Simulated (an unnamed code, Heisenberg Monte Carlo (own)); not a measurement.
# From J_ij to an ordering temperature, by hand: KFeF3

Given the computed couplings of KFeF3, work out by hand what they imply, and check the program's own numbers.

Calculated with the unnamed code; PBE with U = 4.5 eV on Fe d; plane-wave spin-polarised DFT, collinear, PAW, exchange couplings from one run's states; PAW set soft_1.

### Step 1. The structure

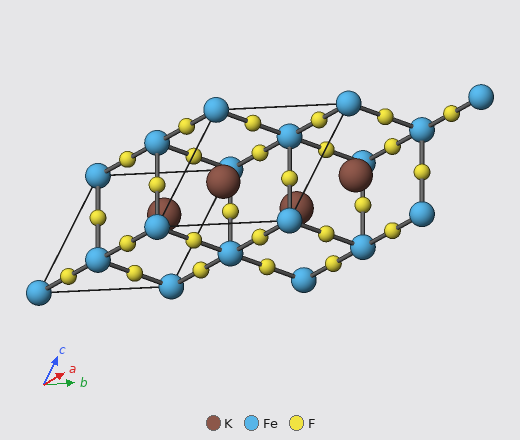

Start, viewed from a free direction; potassium brown, iron blue, fluorine yellow. 1×2×1 cells are drawn. Some periodic images of atoms are drawn too.

### Step 2. Given

Contents of input.yaml:

```yaml
crystal:
  lattice:
    - [8.2396, 0.0, 0.0]
    - [4.1198, 4.1198, 0.0]
    - [4.1198, 0.0, 4.1198]
  atoms:
    - { symbol: K, position: [0.75, 0.5, 0.5] }
    - { symbol: K, position: [0.25, 0.5, 0.5] }
    - { symbol: Fe, position: [0.0, 0.0, 0.0], spin: 3.4 }
    - { symbol: Fe, position: [0.5, 0.0, 0.0], spin: -3.4 }
    - { symbol: F, position: [0.25, 0.0, 0.0] }
    - { symbol: F, position: [0.75, 0.0, 0.0] }
    - { symbol: F, position: [0.75, 0.5, 0.0] }
    - { symbol: F, position: [0.25, 0.5, 0.0] }
    - { symbol: F, position: [0.75, 0.0, 0.5] }
    - { symbol: F, position: [0.25, 0.0, 0.5] }
magnetization:
  spin_polarized: true
kpoints:
  mp_grid: { grid: [3, 6, 6] }
  band_path:
    path:
      - [0.0, 0.0, 0.0]
      - [0.0, 0.5, 0.0]
      - [0.25, 0.625, 0.25]
      - [0.75, 0.75, 0.375]
      - [0.0, 0.0, 0.0]
      - [0.5, 0.5, 0.5]
      - [0.5, 0.75, 0.25]
    npoints: 11
hamiltonian:
  xc: pbe
  hubbard:
    sites: [{ species: Fe, l: d, u_eff: 4.5, starting_ns: occupation_matrices }]
    projectors: ortho-atomic
  pseudopotentials: { kind: paw, paw: { folder: soft_1 } }
scf:
  occupations: { method: fermi_dirac, width: 0.05 }
  lower_state_search: "off"
output:
  write_bands: true
  eigenstates:
    nscf_kmesh: { grid: [4, 8, 8] }
    top_band: c92
    exchange_couplings: { magnetic: [{ species: Fe }] }
checkpoint:
  read: ground.run
```

Run with:

```console
$ dft run input.yaml --threads 4 --pin off --max-ram 8192MiB --backend cpu --events-out ev --progress --plain --runs-dir out
```

Numbers of over 12 decimals in the logs are rounded to 6 here.

Log:

```text
[...]
k-point 1 ↑: bands = [... 42 lower, 3.7850, 4.1777, 4.5378, 5.8183, 9.9538, 10.0699, 10.2032, 10.9099, ... 10 higher]
  k-point 2 ↑: bands = [... 42 lower, 3.9636, 3.9899, 4.4940, 5.8124, 10.0553, 10.2244, 10.4913, 11.3462, ... 10 higher]
  k-point 39 ↓: bands = [... 42 lower, 4.0321, 4.1513, 4.4901, 5.8133, 10.0267, 10.2247, 10.6631, 11.4248, ... 10 higher]
Occupation matrices written to <dir>
[key lines of the parts left out:]
SCF converged after 11 iterations
Magnetization: 0.0000 μB (46.0000 up, 46.0000 down)
Free energy (F): -16891.700766 eV
Fermi energy:    7.774468 eV
```

Wall time 4.2 min (4 threads of AMD EPYC 9R45 (Zen 5), shared host); peak memory 2.8 GiB; 17 min of CPU time.

This run about the antiferromagnetic state, at constrained moments, gave the couplings below. The convention is E = −Σ J_ij e_i·e_j over ordered pairs of unit vectors, so every pair counts twice and J > 0 favours parallel moments. The Fe atoms that carry the moments see the same couplings, so one of them stands for all; s is +1 for neighbours whose moment is parallel in this state and −1 for opposed ones.

| distance (Å) | neighbours z | s | J (meV) |
| --- | --- | --- | --- |
| 4.12 | 4 | -1 | -3.62 |
| 4.12 | 2 | -1 | -3.53 |

Shells beyond 4.12 Å are left out: from this cut on the running sum stays, over the next shells, within 2.5 % of the sum out to 10.1 Å, so closeness to the program's value is partly built in; the exercise shows the formula.

### Step 3. The molecular field

In mean field each spin sees h = 2 J₀ m along its own direction, with J₀ = Σ z s J (the 2 comes from counting each pair twice). For classical unit spins m = coth x − 1/x with x = h/k_BT, which is x/3 for small x, so order sets in at k_BT = 2 J₀/3.

| distance (Å) | z × s × J | term (meV) | running J₀ (meV) | 2 J₀/3k_B (K) |
| --- | --- | --- | --- | --- |
| 4.12 | 4 × (-1) × (-3.62) | 14.5 | 14.5 | 112 |
| 4.12 | 2 × (-1) × (-3.53) | 7.06 | 21.5 | 167 |

With k_B = 0.08617 meV/K: T = 2 × 21.54 / (3 × 0.08617) = 167 K. The program, summing all shells, gives 165 K.

### Step 4. A check against total energies

The energy of a collinear order is −Σ z s J a spin, with the signs s of that order. Summed by program over every pair out to 10.1 Å, against the free energies of self-consistent runs at a smearing of 0.05 eV (meV a magnetic atom, above «antiferro q=(1/2,1/2,1/2) +−»; q in fractions of the reciprocal vectors of the smallest cell):

| typed order | from the couplings | self-consistent | largest moment (μB) |
| --- | --- | --- | --- |
| antiferro q=(0,1/2,1/2) +− | 13.9 | 13.4 | 3.45 |
| antiferro q=(0,0,1/2) +− | 28.0 | 28.1 | 3.45 |
| ferro + | 43.1 | 43.2 | 3.46 |

### Step 5. What came out

| Item | Value |
| --- | --- |
| J₀ from the table | 21.5 meV |
| mean-field temperature by hand | 167 K |
| mean-field temperature of the program | 165 K |

**Reading.** The table gives J₀ = 21.5 meV and a mean-field temperature of 167 K, 1.2 % from the program's value. Summed by distance, the neighbours at 4.12 Å support the order most, with 21.5 meV. The couplings miss the energies of the other orders by up to 4 %; leaving out the last 1 Å of pairs moves the sums by under 0.01 meV. Fluctuations lower the estimate: 108 K by Tyablikov, 114 K by Monte Carlo (own code), smoothed heat-capacity peak and 125 K by its susceptibility peak, against 165 K in mean field.

To bear in mind: This exercise is set only for crystals whose listed pairs give the program's mean-field value within 4 %, so that agreement is no test of the method. Temperatures are for classical spins of fixed length. The cell is a database entry; whether it is the phase that this substance takes at low temperature was not checked, so the results belong to this structure alone. The program's own search for lower states was off in the run that this rests on.

[Logs and program files are shortened in this print: banners, set-up blocks, solver, clock and traceback lines can be left out without a mark of their own.]

[Logs are printed without paths, hosts, clocks, repeated set-up lines and the standing remarks that a program may print on its own settings, such as how far it seeks lower states.]

[Hosts, paths, dates, database ids (printed as entryN), source tags and the programs' standing remarks are cut or masked in the printed files.]

[Where a cell is said to come from a database of computed structures, the database is the Materials Project.]
